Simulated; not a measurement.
# NiI₂: which moments are parallel?

NiI₂ in the trigonal space group R3̄m. Collinear spins, PBEsol+U. Arrows show the moments; their direction in space is only a way to draw them. Other atoms are drawn small. Thin lines mark a cell that repeats in the calculation.

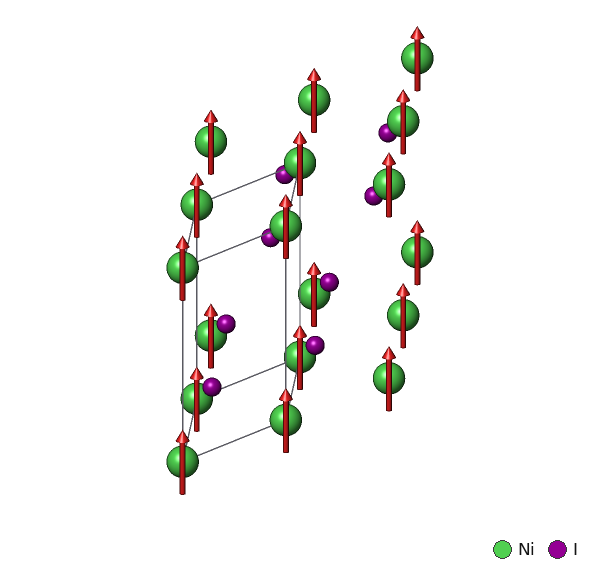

The Ni atoms carry 1.49 μB each, as the program attributes them to the atoms. Weaker moments, up to 0.16 μB on I, have no arrow. The cell that ran holds one such atom, so the moments of all Ni atoms are parallel by construction. Whether this order is the lowest in energy takes runs of other orders to tell.

Cost of the run (SCF, PBEsol+U, spin-polarised, NiI2, 3 atoms, k-mesh 8×8×8, cutoff 420 eV): 29 s of wall time on 4 threads of Arm Neoverse V2, shared host.
